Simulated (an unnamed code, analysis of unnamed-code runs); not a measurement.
# Core levels around H_i in YPO4 (I4_1/amd)

Aim: core-level binding energies of the atoms next to H_i in YPO4 (I4_1/amd), against far atoms. Model: a cell of 48 host atoms with 1 H put in, relaxed beforehand.

Main program and level: unnamed code; plane-wave PAW DFT, LDA; single point of a charged defect supercell with a full core hole on one atom.

## 1. Starting point

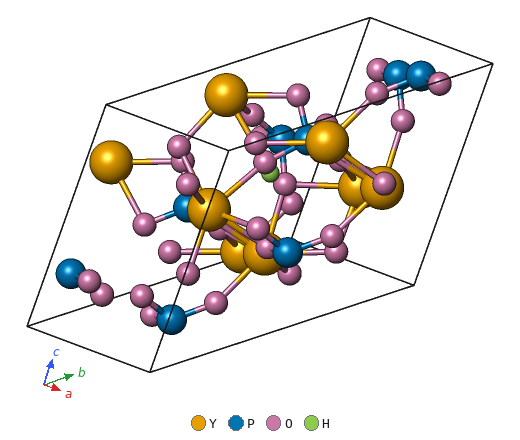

The cell as given, slightly off an axis (yttrium orange, phosphorus blue, oxygen pink, hydrogen green). Some periodic images of atoms are drawn too.

The cell holds 49 atoms: 8 Y, 8 P, 32 O and 1 H. Cell: a = 9.052 Å, b = 9.052 Å, c = 9.634 Å, α = 57.9°, β = 57.9°, γ = 64.3°. It derives from YPO4 (space group I4_1/amd). Nearest the centre at fractional (0.839, 0.286, 0.911): H49 at 0.80 Å, O28 at 1.55 Å, O35 at 1.65 Å, O17 at 1.95 Å, O40 at 1.95 Å, Y8 at 2.33 Å, Y1 at 2.38 Å, P15 at 2.78 Å. The cell carries charge +1.

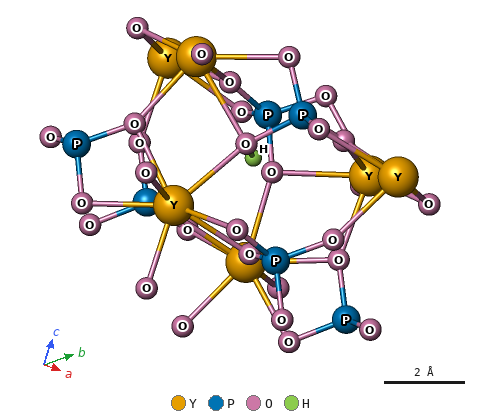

The atoms within 5 Å of the centre.

As a file:

```xyz
49
Lattice="0.0000 6.8120 5.9613 6.8120 0.0000 5.9613 6.8120 6.8120 0.0000" Properties=species:S:1:pos:R:3 pbc="T T T"
Y    -0.1053    0.0289   -0.0182
Y     3.3824    3.4035    2.9745
Y     6.8118    6.8141    5.9473
Y    10.2110   10.1868    8.9738
Y    10.1871    6.8007    4.4982
Y     6.7967    3.4193    7.4598
Y     3.4156    6.8060    4.4132
Y     6.7620   10.2102    7.4569
P     6.7974    3.4088    4.4673
P    10.1762    6.8046    7.4421
P     6.8024   10.2271    4.4797
P     3.5038    6.7462    7.5187
P     3.3703    3.3834    0.0131
P     6.8067    6.8125    2.9614
P     3.4225    3.4393    5.9435
P     6.8035    6.8263    8.9468
O     6.7527    5.6124    2.0007
O    10.1030    9.0298    5.0307
O     6.7580    5.6255    7.9895
O     3.3124    8.9747    5.0335
O    11.3749    6.8446    6.4820
O     1.1879    3.4595    3.5176
O     4.5808    6.8691    6.4644
O     7.9936   10.2551    9.4587
O     5.5914    3.3550    3.5119
O     8.9862    6.7617    6.4796
O    12.4100   10.1662    9.4870
O     2.2093    6.3850    6.5879
O    10.2258    4.5755    5.0064
O     6.8640    8.0056    1.9909
O     3.5228    4.6182    4.9623
O     6.8508    8.0163    7.9753
O     8.9908    3.4309    6.9391
O     5.6055    6.8695    3.9203
O     9.0180   10.5258    6.8871
O     5.5855    6.8920    9.8912
O     3.2779    1.1657    2.4026
O     6.7577    4.6100    5.4268
O    10.1347    8.0134    8.3896
O     6.7570   11.4356    5.4347
O     6.8392    2.2132    5.4352
O     3.4144    5.6117    2.4432
O     6.8571    9.0316    5.4480
O    10.4109   12.3890    8.4784
O     8.0070    6.7599    3.9206
O     4.5834    3.3352    6.9322
O     7.9910    6.7869    9.9318
O     4.5743   10.1583    6.9294
H     8.9083   12.1653    6.6802
```

The cell's shortest repeat is 9.1 Å.

## 2. A core hole on one atom

The cell is charged (+1), so each hole is a run of its own, at one more unit of charge.

core.qp1.Y_a/input.yaml

```yaml
crystal:
  lattice:
    - [0.0, 6.81200322, 5.96132021]
    - [6.81200322, 0.0, 5.96132021]
    - [6.81200322, 6.81200322, 0.0]
  atoms:
    - { symbol: "Y", position: [0.0083235425, -0.01137791811, -0.00407787193] }
    - { symbol: "Y", position: [0.25102989231, 0.24793486233, 0.24860145746] }
    - { symbol: "Y", position: [0.49898568885, 0.49865492572, 0.50131876937] }
    - { symbol: "Y", position: [0.7508945825, 0.75444562409, 0.74452454134] }
    - { symbol: "Y", position: [0.12872531384, 0.62584675208, 0.8696096753] }
    - { symbol: Y_a, position: [0.37778091719, 0.87359061834, 0.12416620236] }
    - { symbol: "Y", position: [0.6190058415, 0.12129217008, 0.38011179036] }
    - { symbol: "Y", position: [0.87853307746, 0.37234099044, 0.62032078179] }
    - { symbol: P, position: [0.12596958566, 0.62341378101, 0.37443652073] }
    - { symbol: P, position: [0.37672661316, 0.87167672082, 0.62218991823] }
    - { symbol: P, position: [0.62710154543, 0.12435640687, 0.87423618975] }
    - { symbol: P, position: [0.86861542242, 0.39262584235, 0.12172956345] }
    - { symbol: P, position: [0.00206306788, 0.0001396462, 0.49462190685] }
    - { symbol: P, position: [0.2488032728, 0.24795824707, 0.75127030484] }
    - { symbol: P, position: [0.49973934253, 0.49727708839, 0.00514841618] }
    - { symbol: P, position: [0.75207719428, 0.7487253416, 0.25002570613] }
    - { symbol: O, position: [0.0841085689, 0.2515048627, 0.73978308851] }
    - { symbol: O, position: [0.34317819368, 0.5007139928, 0.98239656976] }
    - { symbol: O, position: [0.58698448654, 0.7532412063, 0.23883220828] }
    - { symbol: O, position: [0.83779755541, 0.00656703342, 0.47969260797] }
    - { symbol: O, position: [0.21114861292, 0.87620174437, 0.79363099692] }
    - { symbol: O, position: [0.46176778549, 0.12829726634, 0.04608422698] }
    - { symbol: O, position: [0.71016360642, 0.37423428585, 0.29822006947] }
    - { symbol: O, position: [0.95933124728, 0.62734366442, 0.54612011916] }
    - { symbol: O, position: [0.13040810358, 0.45870311416, 0.36210807875] }
    - { symbol: O, position: [0.38019949574, 0.7067459123, 0.61241926448] }
    - { symbol: O, position: [0.63101406476, 0.96041117434, 0.86137569189] }
    - { symbol: O, position: [0.85905328075, 0.24605584041, 0.07826751801] }
    - { symbol: O, position: [0.00517029355, 0.83463536532, 0.66650519037] }
    - { symbol: O, position: [0.25077481552, 0.08318766135, 0.92444632897] }
    - { symbol: O, position: [0.49660855663, 0.33580365238, 0.18134012119] }
    - { symbol: O, position: [0.75446677685, 0.58337686874, 0.42231804713] }
    - { symbol: O, position: [0.17391980427, 0.99010369253, 0.32974049398] }
    - { symbol: O, position: [0.42158876195, 0.2360331886, 0.58685410891] }
    - { symbol: O, position: [0.68832430157, 0.46697503916, 0.85685778814] }
    - { symbol: O, position: [0.9255126126, 0.73372058396, 0.08623165966] }
    - { symbol: O, position: [0.04647569506, 0.35655099354, 0.12464188719] }
    - { symbol: O, position: [0.29752646858, 0.61280188888, 0.3792202472] }
    - { symbol: O, position: [0.54796314313, 0.85937108206, 0.6284041317] }
    - { symbol: O, position: [0.7992437274, 0.1124210431, 0.87950193296] }
    - { symbol: O, position: [0.11631741353, 0.79541858883, 0.20857694905] }
    - { symbol: O, position: [0.36620087259, 0.04363462409, 0.45759308922] }
    - { symbol: O, position: [0.61655789209, 0.2973412057, 0.70927208288] }
    - { symbol: O, position: [0.85631215164, 0.56592708405, 0.96239392108] }
    - { symbol: O, position: [0.23729368996, 0.42037138266, 0.75505575912] }
    - { symbol: O, position: [0.48981557812, 0.67305234419, -0.00021165453] }
    - { symbol: O, position: [0.74464456387, 0.92139219887, 0.25167689227] }
    - { symbol: O, position: [0.99105943971, 0.17133283992, 0.50017438353] }
    - { symbol: H, position: [0.79935939376, 0.32123398398, 0.98649840511] }
total_charge: 2
basis:
  ecutwfc: 420
  xc_grid: 2
hamiltonian:
  xc: lda
  pseudopotentials: { kind: paw, core_hole: { Y_a: "3d" } }
kpoints:
  mp_grid: { grid: [1, 1, 1] }
magnetization:
  spin_polarized: true
  initial_magnetization: 0
  spin_locking: { lock_magnetization: hard }
scf:
  occupations: { method: fermi_dirac, width: 0.01 }
  max_iter: 80
output: {}
```

The run is started by

```console
$ dft run input.yaml --threads 4 --pin off --max-ram 7536MiB --backend cpu --events-out ev --progress --plain --runs-dir out
```

Numbers of over 12 decimals in the logs are rounded to 6 here.

The program printed:

```text
[... repeated set-up lines and file paths are left out, and long positions are rounded to six places ...]
Engine: dft, aarch64-unknown-linux-gnu
Pseudopotentials: kind: paw
Pseudopotential: Y, paw, valence charge 11, recommended cutoff 420 eV (normal), Y.paw
Pseudopotential: Y_a, paw, valence charge 12, recommended cutoff 420 eV (normal), Y.paw, 3d core hole on 1 atom (core spin parallel to the valence's): core energy change +322.804044 eV an atom, in the total energy; scattering error 0.003 eV; [...]
Pseudopotential: P, paw, valence charge 5, recommended cutoff 420 eV (normal), P.paw
Pseudopotential: O, paw, valence charge 6, recommended cutoff 420 eV (normal), O.paw
Pseudopotential: H, paw, valence charge 1, recommended cutoff 420 eV (normal), H.paw
Several datasets of one element share the cell: Y, Y_a
Functional definition: SPW92
  exchange = slater_x
  correlation = pw_c
Crystal: 49 atoms, lattice volume = 553.251 Å³
Basis set: ecut = 420 eV, 10759 PW (Γ), exchange–correlation on 128×128×144 points (8 copies of the dense FFT grid, shifted against one another)
Bands: 209, of which v1, the nominal top of the filled ones, is band 160 counted from 1 (159 counted from 0)
Symmetry: 1 space group operations
Space group: P1 (ITA 1), of the structure as read, at distance tolerance 8.2e-5 Å
k-points: 1
Non-local potential: Y, projectors of the file, l = 0: 3, l = 1: 2, l = 2: 2, l = 3: 1
Non-local potential: Y_a, projectors of the file, l = 0: 3, l = 1: 2, l = 2: 2, l = 3: 1
Non-local potential: P, projectors of the file, l = 0: 2, l = 1: 2, l = 2: 2
Non-local potential: O, projectors of the file, l = 0: 2, l = 1: 2, l = 2: 1
Non-local potential: H, projectors of the file, l = 0: 2, l = 1: 1
PAW form: soft (Blöchl's): semilocal exchange-correlation on the pseudo side does not see the compensation charge
PAW frozen core: Y, regenerated for the run's functional, and the local potential with it (the file was generated under x = pbe(κ = 0.804, μ = 0.219515), c = pbe(β = 0.066725))
PAW frozen core: Y_a, regenerated for the run's functional, and the local potential with it (the file was generated under x = pbe(κ = 0.804, μ = 0.219515), c = pbe(β = 0.066725))
PAW frozen core: P, regenerated for the run's functional, and the local potential with it (the file was generated under x = pbe(κ = 0.804, μ = 0.219515), c = pbe(β = 0.066725))
PAW frozen core: O, regenerated for the run's functional, and the local potential with it (the file was generated under x = pbe(κ = 0.804, μ = 0.219515), c = pbe(β = 0.066725))
PAW one-centre angular grid: Y, 590 points (default); XC on 64 Gauss nodes
PAW one-centre angular grid: Y_a, 590 points (default); XC on its mesh's 2731 points in the sphere
PAW one-centre angular grid: P, 110 points (default); XC on 64 Gauss nodes
PAW one-centre angular grid: O, 110 points (default); XC on 64 Gauss nodes
PAW one-centre angular grid: H, 110 points (default); XC on 64 Gauss nodes
Initial density: superposition of atomic densities (chi_scale 0.1, normalization cell, long waves kept (reshape's long-wave potential 0.04 eV rms))
Initial wavefunctions: pseudopotential atomic-orbital guess
Functional: x = slater, c = lda
SCF iter   1: F=—  HF=-53513.115463 eV  |F-HF|=—  |Δ(HF+E_count)|=         —  Δρ=4.79e-2 (↑4.79e-2 ↓4.79e-2)  dr2=6.84e1  dr2_m=6.02e-10  M=0.000 μB ∫|m|=0.000 μB  β_m=0.30  ethr=3.10e-3  ⟨swp⟩=6.0  Hψ=1690  notcnv=0  defer=16
preconditioner: auto → Resta (q_TF=auto, 2.490 Å⁻¹)  ε∞=3.8  [insulator: Δε(μ)=3.704 eV  Ē_g=16.445 eV  σ=0.010 eV  W_gap=1.00  n_scr=152 (ndim 8)  ℏωp=27.5 eV  f_vac=0.000  D(μ)=0.00/eV (n_scr^D=0)  ε∞_Penn≈3.8]
spin=Collinear: Resta preconditioning applied to the charge; magnetization (m = ρ↑ − ρ↓) channel mixes plain (no charge-response kernel on spin).
SCF iter   2: F=—  HF=-53498.553667 eV  |F-HF|=—  |Δ(HF+E_count)|=    1.46e1  Δρ=2.83e-2 (↑2.83e-2 ↓2.82e-2)  dr2=2.60e1  dr2_m=6.02e-4  M=0.000 μB ∫|m|=0.041 μB  β_m=0.50  ethr=3.10e-3  ⟨swp⟩=2.0  Hψ=728  notcnv=0  defer=90
SCF iter   3: F=—  HF=-53490.024069 eV  |F-HF|=—  |Δ(HF+E_count)|=    8.53e0  Δρ=8.27e-3 (↑8.27e-3 ↓8.27e-3)  dr2=1.67e0  dr2_m=4.20e-6  M=0.000 μB ∫|m|=0.042 μB  β_m=0.57  ethr=3.10e-3  ⟨swp⟩=3.0  Hψ=661  notcnv=0  defer=90
SCF iter   4: F=—  HF=-53489.507232 eV  |F-HF|=—  |Δ(HF+E_count)|=   5.17e-1  Δρ=2.79e-3 (↑2.79e-3 ↓2.79e-3)  dr2=1.83e-1  dr2_m=5.97e-6  M=0.000 μB ∫|m|=0.043 μB  β_m=0.74  ethr=5.23e-4  ⟨swp⟩=5.0  Hψ=624  notcnv=0  defer=88
SCF iter   5: F=—  HF=-53489.468200 eV  |F-HF|=—  |Δ(HF+E_count)|=   3.90e-2  Δρ=9.02e-4 (↑9.02e-4 ↓8.98e-4)  dr2=1.50e-2  dr2_m=1.13e-7  M=0.000 μB ∫|m|=0.042 μB  β_m=0.74  ethr=5.73e-5  ⟨swp⟩=3.0  Hψ=539  notcnv=0  defer=88
SCF iter   6: F=—  HF=-53489.467500 eV  |F-HF|=—  |Δ(HF+E_count)|=   7.00e-4  Δρ=4.55e-4 (↑4.55e-4 ↓4.55e-4)  dr2=3.41e-3  dr2_m=2.26e-8  M=0.000 μB ∫|m|=0.042 μB  β_m=0.72  ethr=4.68e-6  ⟨swp⟩=3.0  Hψ=641  notcnv=0  defer=88
SCF iter   7: F=—  HF=-53489.467252 eV  |F-HF|=—  |Δ(HF+E_count)|=   2.48e-4  Δρ=1.08e-4 (↑1.08e-4 ↓1.08e-4)  dr2=2.58e-4  dr2_m=1.62e-9  M=0.000 μB ∫|m|=0.042 μB  β_m=0.76  ethr=1.06e-6  ⟨swp⟩=2.0  Hψ=626  notcnv=0  defer=88
SCF iter   8: F=—  HF=-53489.467296 eV  |F-HF|=—  |Δ(HF+E_count)|=   4.43e-5  Δρ=4.10e-5 (↑4.10e-5 ↓4.10e-5)  dr2=3.32e-5  dr2_m=4.70e-10  M=0.000 μB ∫|m|=0.042 μB  β_m=0.73  ethr=8.06e-8  ⟨swp⟩=2.0  Hψ=628  notcnv=0  defer=88
SCF iter   9: F=—  HF=-53489.468534 eV  |F-HF|=—  |Δ(HF+E_count)|=   1.24e-3  Δρ=1.54e-5 (↑1.54e-5 ↓1.54e-5)  dr2=4.58e-6  dr2_m=9.32e-11  M=0.000 μB ∫|m|=0.042 μB  β_m=0.74  ethr=1.04e-8  ⟨swp⟩=2.0  Hψ=716  notcnv=0  defer=88
SCF iter  10: F=—  HF=-53489.468534 eV  |F-HF|=—  |Δ(HF+E_count)|=   1.04e-7  Δρ=3.90e-6 (↑3.90e-6 ↓3.90e-6)  dr2=3.71e-7  dr2_m=3.19e-12  M=0.000 μB ∫|m|=0.042 μB  β_m=0.84  ethr=1.43e-9  ⟨swp⟩=2.0  Hψ=538  notcnv=0  defer=88
SCF iter  11: F=—  HF=-53489.468534 eV  |F-HF|=—  |Δ(HF+E_count)|=   1.36e-7  Δρ=2.91e-6 (↑2.91e-6 ↓2.91e-6)  dr2=1.40e-7  dr2_m=8.54e-13  M=0.000 μB ∫|m|=0.042 μB  β_m=0.71  ethr=3.13e-11  ⟨swp⟩=3.0  Hψ=1044  notcnv=0
SCF iter  12: F=-53489.468534 eV  HF=-53489.468534 eV  |F-HF|=4.73e-10  |Δ(HF+E_count)|=   2.80e-8  Δρ=5.11e-7 (↑5.11e-7 ↓5.11e-7)  dr2=5.76e-9  dr2_m=4.57e-13  M=0.000 μB ∫|m|=0.042 μB  ethr=3.13e-11  ⟨swp⟩=3.0  Hψ=850  notcnv=0
SCF 1 converged in 12 iterations: F = -53489.468534 eV  dr2 = 5.76e-9
  greatest PAW one-centre occupation: 0.995 electrons in one spin orbital (limit 2), on the Y atom at site 5 (counted from 0), in its partial waves of l = 0
SCF converged after 12 iterations
Stability checked in part: among states of this total moment the steps that led to this state did not find it unstable. No probe was made; neither looks for a lower state of another moment (fixed_total_moment; see scf.lower_state_search)
Magnetization: 0.0000 μB (160.0000 up, 160.0000 down)
Absolute magnetization: 0.0422 μB (∫|ρ↑−ρ↓|, with the PAW one-centre terms)
Spin contamination: 0.0002 ħ² per cell (⟨S²⟩ above its minimum at these occupations)
Per-site moments (μB) at R_I (Å): [(-4.213585733687913e-6, 0.911840), (-5.190315890530644e-6, 0.932833), (-3.4682862746260495e-6, 0.923658), [... 46 left out ...]
Free energy (F): -53489.468534 eV
Harris-Foulkes:  -53489.468534 eV  (|F-HF|=4.73e-10)
Internal energy: -53489.468534 eV  (E = F + TS)
E sigma→0 (E₀):  -53489.468534 eV
Fermi energy:    8.583034 (↑ 8.579706, ↓ 8.628301) eV
--- Per-component energies (eV) ---
  E_band       = -1178.143816
  E_kinetic    = 8782.446863
  E_local      = -16797.475411  (includes V_loc(G=0)·N_el)
  E_nonlocal   = 2301.601858
  E_hartree    = 5694.956631
  E_xc         = -4226.031451
  E_vxc        = -5118.552319  (∫ρ·V_xc dr)
  E_paw        = -30804.156629  (= ΣΔE_a)
  E_vpaw       = -1736.158092  (= ΣTr[D̂ρ^β])
  E_aug_tail   = 0.081111  (compensation charges beyond the density's cutoff)
  E_ewald      = -18770.042951
  E_core_change = 329.151444  (= ΣΔE_core)
  E_smearing   = -0.000000  (= −TS)
  E_closure    = -0.000000  (closes the sum)
  E_deformation_potential = 33.924639  (in the stress; not in F)
  Σ components = -53489.468534   (vs F -53489.468534, Δ=0.00e0)
```

Wall time 8.9 s (4 threads of Arm Neoverse V1, shared host); peak memory 0.98 GiB; 32 s of CPU time.

Reading the cycles: dr2 is the Hartree energy of the density residual (eV), the measure of convergence; HF is the Harris–Foulkes estimate of the energy, which meets the free energy F at convergence.

## 3. The other atoms

The same input with the label on another atom. Differences of total energies between atoms of one element are shifts of the binding energy; the hole's own image term cancels, but its interaction with the images of the charged defect depends on where it sits, and is left in.

```tsv
atom	shell	distance (Å)	shift from the farthest atom (eV)	time
O28	1s	1.55	+2.03	9.4 s
O35	1s	1.65	+0.28	8.9 s
O17	1s	1.95	-0.14	9.1 s
O40	1s	1.95	-0.19	9 s
O26	1s	5.23	+0.00	8.9 s
Y8	3d	2.33	+0.04	8.8 s
Y6	3d	5.35	+0.00	8.9 s
```

## 4. Results

- shift of O 1s on O28, 1.5 Å from the centre: +2.03 eV
- shift of O 1s on O35, 1.7 Å from the centre: +0.28 eV
- shift of O 1s on O40, 1.9 Å from the centre: -0.19 eV
- shift of O 1s on O17, 1.9 Å from the centre: -0.14 eV

What this shows: The largest shift is +2.03 eV, on O28: a higher binding energy, as for an atom that has lost valence charge or screens less. Total-energy differences hold the final-state screening. The far atom is only some ångströms off, so it stands for the bulk roughly; holes see their images. Limits: sampling at the zone centre alone can move energies of charged and open-shell states by tenths of an eV or more in cells of this size; LDA makes the gap too small and tends to spread out bound carriers.

[Logs are printed without paths, hosts, clocks, repeated set-up lines and the standing remarks that a program may print on its own settings, such as how far it seeks lower states.]

[Hosts, paths, dates, database ids (printed as entryN), source tags and the programs' standing remarks are cut or masked in the printed files.]

[For some hosts the program warned that the k-mesh of the response run may be too coarse for force constants and the static dielectric constant; such warnings are not shown here.]
